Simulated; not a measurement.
# Co_B in BP (F-43m), charge +1, part 2 of 2

One charge state (+1) of a substitutional impurity in BP (F-43m), run in a cell of 54 host atoms with 1 B taken out and 1 Co put in.

Plane-wave PAW DFT, r2SCAN; relaxation and single points of a defect supercell at fixed charge in a uniform background.

So far: The structure; Relaxing the atoms, r2SCAN.

## (2) Relaxing the atoms, r2SCAN (continued)

Level of this step: plane-wave PAW DFT, r2SCAN; relaxation of all atoms of a defect supercell at fixed charge in a uniform background; PAW set soft_1.

Relaxation path:

| step | energy less that of the first step (eV) | largest force component (eV/Å) |
| --- | --- | --- |
| 1 | 0.0000 | 2.8817 |
| 2 | -2.1644 | 0.9681 |
| 3 | -2.5811 | 0.0618 |
| 4 | -2.5815 | 0.0635 |
| 5 | -2.5824 | 0.0064 |

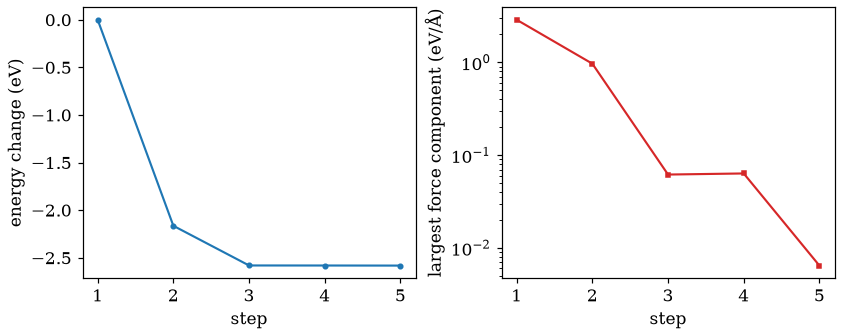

Energy and largest force along the relaxation.

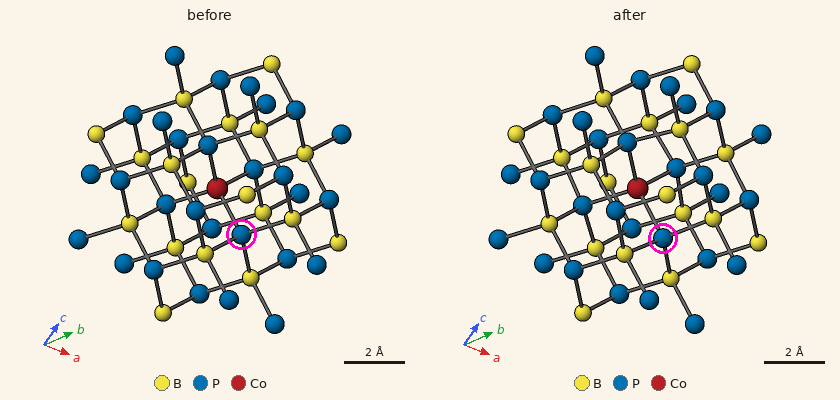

Before and after: the atoms that start within 5 Å of the centre. P40, which moves most, is ringed if it is among them.

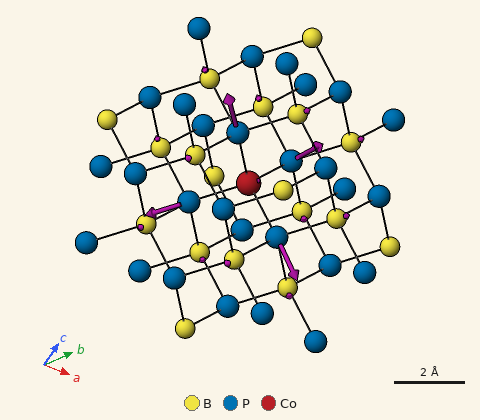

Displacements in the relaxation from the typed sites near the centre, exaggerated, the mean shift taken out; the longest in the cell stands for 0.14 Å.

The atoms that moved most (Å, from the sites as typed, ahead of the random displacement, the mean shift of all atoms taken out):

| atom | dx | dy | dz | length |
| --- | --- | --- | --- | --- |
| P40 | -0.087 | 0.080 | 0.080 | 0.143 |
| P24 | 0.080 | 0.080 | -0.087 | 0.142 |
| P28 | 0.080 | -0.086 | 0.080 | 0.142 |
| P22 | -0.075 | -0.076 | -0.075 | 0.131 |
| B5 | -0.014 | 0.014 | -0.013 | 0.024 |
| B9 | -0.014 | -0.013 | 0.014 | 0.024 |
| B37 | -0.013 | 0.014 | -0.014 | 0.024 |
| B51 | -0.013 | -0.014 | 0.014 | 0.024 |

The largest force component ends at 0.0064 eV/Å, within the tolerance of 0.02 eV/Å. The energy fell by 2.58 eV, counted from the randomly displaced start.

Neighbours of Co47 at the end:

| atom | distance (Å) |
| --- | --- |
| P24 | 2.103 |
| P40 | 2.103 |
| P28 | 2.103 |
| P22 | 2.106 |
| B11 | 3.218 |
| B43 | 3.218 |
| B53 | 3.218 |
| B5 | 3.227 |
| B9 | 3.227 |
| B37 | 3.228 |
| B51 | 3.228 |
| B25 | 3.228 |
| B35 | 3.228 |
| B41 | 3.231 |
| B45 | 3.231 |
| B29 | 3.232 |

## (3) Levels and charges at this geometry

This run also reports how far each state near the gap is spread, and the spin density at the nuclei.

Contents of qp1_M1.point/input.yaml:

```yaml
crystal:
  checkpoint: "../qp1_M1.relax.run"
  host: checkpoint
total_charge: 1
basis:
  ecutwfc: 500
  xc_grid: 2
hamiltonian:
  xc: r2scan
  pseudopotentials: { kind: paw, paw: { folder: soft_1 } }
kpoints:
  mp_grid: { grid: [2, 2, 2], shift: [0.5, 0.5, 0.5] }
magnetization:
  spin_polarized: true
  initial_magnetization: 1
  spin_locking: { lock_magnetization: hard }
scf:
  occupations: { method: fixed }
  max_iter: 80
output:
  forces: true
  eigenvalues: true
  charged_corrections:
    epsilon: 9.31
    static_epsilon: 9.42
    defect_position: [0.666667, 0.333333, 0.666667]
  eigenstates: { localisation: true }
  populations: true
  efg: {}
checkpoint:
  read: "../qp1_M1.relax.run"
  write: "../qp1_M1.point.run"
  compress: false
  write_wavefunctions: false
  write_every: 100000
```

On the command line:

```sh
$ dft run input.yaml --threads 4 --pin off --max-ram 7536MiB --backend cpu --events-out ev --progress --plain --runs-dir out
```

Numbers of over 12 decimals in the logs are rounded to 6 here.

What it wrote:

```text
[...]
crystal.checkpoint: the structure is that of <dir>, a `relax` run, at its step 5: its result, under r2scan at a charge of 1 e; 54 atoms read, 1 with a starting moment; crystal.structure_sha256 for this input is
[...]
Crystal: 54 atoms, lattice volume = 630.129 Å³
Basis set: ecut = 500 eV, 16049 PW (Γ), exchange–correlation on 144×144×144 points (8 copies of the dense FFT grid, shifted against one another)
Bands: 169, of which v1, the nominal top of the filled ones, is band 115 counted from 1 (114 counted from 0)
Symmetry: 1 space group operations
[...]
k-points: 4 of 8 (time reversal used)
[...]
Stability of the state it starts from, as read at its close in the collinear treatment: not read, because the mixer in use, unlike msr1, does not test its closes by its own steps (another_mixer); its run was given moments
Starting moments: Σ|m| = 1 μB on 1 of 54 sites; this step starts from the density that it was given
[...]
SCF iter   1: F=—  HF=-29732.802663 eV  |F-HF|=—  |Δ(HF+E_count)|=         —  Δρ=1.54e-6 (↑1.51e-6 ↓1.54e-6)  dr2=3.50e-8  dr2_τ=3.14e-10  dr2_m=5.18e-11  M=1.000 μB ∫|m|=1.339 μB  β_m=1.20  ethr=4.84e-11  ⟨swp⟩=3.0  Hψ=3188  notcnv=0
[...]
SCF iter   2: F=-29732.802663 eV  HF=-29732.802663 eV  |F-HF|=1.68e-8  |Δ(HF+E_count)|=   1.45e-8  Δρ=1.15e-6 (↑1.13e-6 ↓1.15e-6)  dr2=2.02e-8  dr2_τ=1.71e-10  dr2_m=2.83e-11  M=1.000 μB ∫|m|=1.339 μB  ethr=1.53e-11  ⟨swp⟩=3.0  Hψ=3208  notcnv=0
SCF 1 converged in 2 iterations: F = -29732.802663 eV  dr2 = 2.02e-8
[...]
this state was not tested for a lower state beside it, because the mixer in use, unlike msr1, does not test its closes by its own steps (another_mixer; see scf.mixing.algorithm and scf.lower_state_search)
SCF converged after 2 iterations
Magnetization: 1.0000 μB (115.0000 up, 114.0000 down)
Absolute magnetization: 1.3424 μB (∫|ρ↑−ρ↓|, with the PAW one-centre terms)
[...]
Per-site moments (μB) at R_I (Å): [(-0.000191146, 0.808113), (-0.000177696, 0.808650), (-0.000138092, 0.808236), [... 51 left out ...]
Free energy (F): -29732.802663 eV
[...]
Internal energy: -29732.802663 eV  (E = F + TS)
E sigma→0 (E₀):  -29732.802663 eV
Fermi energy:    9.750001 (↑ 9.750001, ↓ 8.948544) eV
[...]
--- Forces (eV/Å), atoms counted from 1 ---
  atom   1  B      0.00119382     0.00009609    -0.00104957
  atom   2  P      0.00135089     0.00194583     0.00093966
  [... 8 atoms left out ...]
  atom  11  B     -0.00088976     0.00187869     0.00145103
  [... 10 atoms left out ...]
  atom  22  P      0.00205724     0.00584200     0.00467222
  [... 1 atom left out ...]
  atom  24  P      0.00385919     0.00378869    -0.00272610
  [... 3 atoms left out ...]
  atom  28  P      0.00584815    -0.00058414     0.00499099
  [... 6 atoms left out ...]
  atom  35  B     -0.00146550     0.00207319    -0.00123190
  [... 4 atoms left out ...]
  atom  40  P      0.00109638    -0.00017594     0.00299013
  [... 2 atoms left out ...]
  atom  43  B      0.00114078     0.00031309     0.00088262
  [... 3 atoms left out ...]
  atom  47  Co    -0.00207660    -0.00490954    -0.00386843
  [... 3 atoms left out ...]
  atom  51  B      0.00064259     0.00216514    -0.00189220
  [... 1 atom left out ...]
  atom  53  B     -0.00103512     0.00108076    -0.00151236
  [... 1 atom left out ...]
  max |Σ_I F_I| component: 2.80e-3 eV/Å
--- PAW observables at the nuclei: V_zz in 10²¹ V/m², potentials from the cell's mean, atoms counted from 1 ---
  [... 20 lines on atoms farther from the defect left out ...]
  atom  11  B  V_zz =    +0.215314   η = 0.7276   by run symmetry: allowed
            electrostatic potential = -325.982468 V   contact ρ = 485.157370 e/Å³   contact ρ_s (e/Å³): all electrons +0.017742, valence +0.015766
  [... 20 lines on atoms farther from the defect left out ...]
  atom  22  P  V_zz =    +1.064918   η = 0.0056   by run symmetry: allowed
[...]
atom  24  P  V_zz =    -0.345936   η = 0.8683   by run symmetry: allowed
[...]
atom  28  P  V_zz =    -0.349018   η = 0.8545   by run symmetry: allowed
[...]
atom  35  B  V_zz =    +0.198883   η = 0.5615   by run symmetry: allowed
[...]
atom  40  P  V_zz =    -0.346524   η = 0.8675   by run symmetry: allowed
[...]
atom  43  B  V_zz =    +0.214963   η = 0.7245   by run symmetry: allowed
[...]
atom  47  Co V_zz =    +1.319415   η = 0.0045   by run symmetry: allowed
[...]
atom  51  B  V_zz =    +0.198925   η = 0.5618   by run symmetry: allowed
[...]
atom  53  B  V_zz =    +0.215365   η = 0.7215   by run symmetry: allowed
[...]
--- Charged-cell corrections in eV (Makov–Payne, q = +1.000 e, ε = 9.310 of the electrons, 9.420 with the ions) ---
[...]
E_corr1          = +0.260537  (monopole, q²α_M/2εL)
  F Makov-Payne    = n/a  (the rows are of the electrons' constant alone; dft place-levels tells what screens the charge)
[...]
--- Band table (eV; the first three rows and the last of 8) ---
[...]
[... further k-points left out ...]
--- Löwdin populations: 54 sites ---
  site symbol       q [e]    m [muB]
     0      B      3.6256    -0.0003
     1      P      4.2631     0.0030
  [... 8 atoms left out ...]
    10      B      3.6305    -0.0008
  [... 10 atoms left out ...]
    21      P      4.4708     0.0234
  [... 1 atom left out ...]
    23      P      4.4923     0.0428
  [... 3 atoms left out ...]
    27      P      4.4923     0.0427
  [... 6 atoms left out ...]
    34      B      3.6321    -0.0033
  [... 4 atoms left out ...]
    39      P      4.4923     0.0431
  [... 2 atoms left out ...]
    42      B      3.6305    -0.0008
  [... 3 atoms left out ...]
    46     Co     16.4685     0.8201
  [... 3 atoms left out ...]
    50      B      3.6322    -0.0033
  [... 1 atom left out ...]
    52      B      3.6305    -0.0008
  [... 1 atom left out ...]
  spilling = 0.008421 (of n_electrons = 229.000000)
```

Wall time 62 s (4 threads of Arm Neoverse V1, shared host); peak memory 3.1 GiB; 3.9 min of CPU time.

States next to the filling edge at the first k-point, on the run's own zero (eigenstates.tsv). The participation number counts the atoms that a state is spread over, of 54; bands count from 0.

| spin | band | energy (eV) | occupation | participation | largest share on | share |
| --- | --- | --- | --- | --- | --- | --- |
| down | 108 | 7.944 | 1.00 | 7.3 | Co47 | 0.36 |
| down | 109 | 8.236 | 1.00 | 22.4 | Co47 | 0.17 |
| down | 110 | 8.236 | 1.00 | 22.5 | Co47 | 0.17 |
| down | 111 | 8.283 | 1.00 | 45.8 | Co47 | 0.05 |
| down | 112 | 8.948 | 1.00 | 43.1 | Co47 | 0.06 |
| down | 113 | 8.948 | 1.00 | 43.1 | Co47 | 0.06 |
| down | 114 | 10.217 | 0.00 | 5.3 | Co47 | 0.40 |
| down | 115 | 10.784 | 0.00 | 6.0 | Co47 | 0.37 |
| down | 116 | 10.784 | 0.00 | 6.0 | Co47 | 0.37 |
| down | 117 | 11.386 | 0.00 | 52.3 | B21 | 0.02 |
| down | 118 | 11.386 | 0.00 | 52.3 | B21 | 0.02 |
| up | 109 | 8.158 | 1.00 | 44.2 | Co47 | 0.05 |
| up | 110 | 8.159 | 1.00 | 44.2 | Co47 | 0.05 |
| up | 111 | 8.227 | 1.00 | 44.0 | B21 | 0.04 |
| up | 112 | 8.864 | 1.00 | 42.0 | Co47 | 0.05 |
| up | 113 | 8.864 | 1.00 | 42.0 | Co47 | 0.05 |
| up | 114 | 9.750 | 1.00 | 7.3 | Co47 | 0.30 |
| up | 115 | 10.313 | 0.00 | 9.3 | Co47 | 0.25 |
| up | 116 | 10.313 | 0.00 | 9.3 | Co47 | 0.25 |
| up | 117 | 11.375 | 0.00 | 52.5 | P14 | 0.03 |
| up | 118 | 11.380 | 0.00 | 52.4 | B21 | 0.02 |
| up | 119 | 11.380 | 0.00 | 52.4 | B21 | 0.02 |

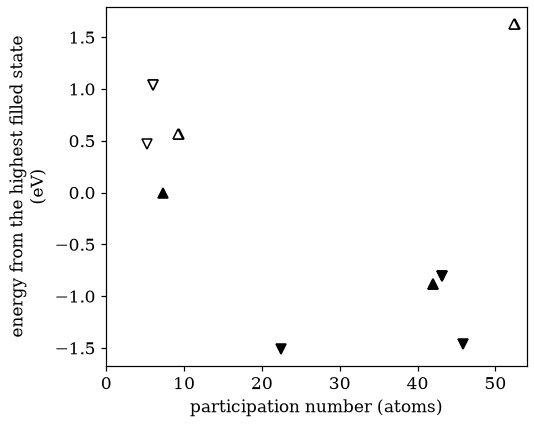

States next to the filling edge at the first k-point: energy against spread. Filled marks are occupied, open marks empty; triangles up and down are the spins.

Under r2SCAN at the first k-point of a 2×2×2 shifted mesh, the highest filled state is spin up, spread over 7 of 54 atoms, and the lowest empty one, 0.47 eV above it, is spin down, spread over 5 of 54 atoms.

Valence electrons by atom (Löwdin), nearest atoms first, with the excess over far atoms of the same element, which can also hold differences between inequivalent host sites (the log counts sites from 0):

| atom | distance from the centre (Å) | electrons | excess |
| --- | --- | --- | --- |
| Co47 | 0.01 | 16.469 | - |
| P22 | 2.10 | 4.471 | 0.198 |
| P28 | 2.10 | 4.492 | 0.219 |
| P24 | 2.11 | 4.492 | 0.220 |
| P40 | 2.11 | 4.492 | 0.219 |
| B53 | 3.22 | 3.630 | 0.005 |
| B11 | 3.22 | 3.631 | 0.005 |
| B43 | 3.22 | 3.631 | 0.005 |

The largest moments in the atoms' spheres: Co47 0.76, P40 0.00, P24 0.00, P28 0.00, B29 0.00, B45 0.00 μB.

Contact couplings A = (2/3) μ0 ge μB gN μN ρs / (2S h), for each element's most abundant magnetic isotope:

| atom | isotope | distance from the centre (Å) | contact spin density (e/Å³) | A (MHz) |
| --- | --- | --- | --- | --- |
| P16 | 31P | 4.94 | 0.314 | 84.2 |
| P2 | 31P | 4.95 | 0.314 | 84.2 |
| P32 | 31P | 4.94 | 0.313 | 84.1 |
| P4 | 31P | 4.95 | 0.191 | 51.3 |
| P20 | 31P | 4.95 | 0.191 | 51.2 |
| P34 | 31P | 4.94 | 0.190 | 51.1 |
| P24 | 31P | 2.11 | 0.119 | 32.0 |
| P28 | 31P | 2.10 | 0.119 | 32.0 |
| P40 | 31P | 2.11 | 0.119 | 32.0 |
| P22 | 31P | 2.10 | 0.0718 | 19.3 |

From the caveats of place-levels on the r2SCAN run of this state at a 2×2×2 shifted mesh, each cut to its opening words:

- charge +1 (1 μB): its alignment with the host at atomic sites is doubtful: the mean over the far sites moves by -0.1218 eV from their farther parts to their nearer, more than [...]
- charge +1 (1 μB): flagged: stability check not made

## (4) Summary of results

- charge: +1
- total moment: 1.00 μB, locked in the input
- energy gained in the first finished relaxation of this state as set up: 2.58 eV, from the randomly displaced start
- largest displacement from the ideal sites: 0.14 Å
- neighbours of Co47: P 2.10, P 2.10, P 2.10, P 2.11, B 3.22, B 3.22, B 3.22, B 3.23, B 3.23, B 3.23, B 3.23, B 3.23, B 3.23, B 3.23 Å
- correction by place-levels, image charge and alignment (r2SCAN): 0.36 eV
- move of Co47 off its site: 0.01 Å
- highest filled state at the first k-point: spin up, spread over 7 of 54 atoms
- lowest empty state at the first k-point: 0.47 eV above it, spin down, spread over 5 of 54 atoms
- largest moment in an atom's sphere: 0.76 μB on Co47
- largest contact hyperfine coupling: 84 MHz (31P, P16)

What this shows: At charge +1 the cell relaxes by 2.58 eV from its start (a figure that depends in part on that start) in its first finished relaxation; after the last one (r2SCAN) atoms stand up to 0.14 Å from the ideal sites; at the first k-point the highest filled state is spread over 7 of 54 atoms and the lowest empty one lies 0.47 eV above it. place-levels (r2SCAN) holds charge +1 at 1 μB (lowest), 3 μB (1.03 eV over the lowest) and 5 μB (2.23 eV over the lowest), and puts (+1/0) at 0.34 eV above the valence top, with a gap of 1.41 eV. The energy fell by 2.582 eV from the randomly displaced start; against the sites as typed, P40 ends farthest off, by 0.14 Å, once the mean shift is taken out. Against a neutral run at the same places, place-levels reads the difference in charge as narrow (1.24 Å where it is widest against the cell, wide from 1.36 Å); the carrier so read can be that of either run. Keep in mind: r2SCAN makes the gap too small and tends to spread out bound carriers.

[Logs are printed without paths, hosts, clocks, repeated set-up lines and the standing remarks that a program may print on its own settings, such as how far it seeks lower states.]

[Hosts, paths, dates, database ids (printed as entryN), source tags and the programs' standing remarks are cut or masked in the printed files.]

[A defect's name tells the site on which it was built; relaxed atoms can leave that site.]

[For some hosts the program warned that the k-mesh of the response run may be too coarse for force constants and the static dielectric constant; such warnings are not shown here.]
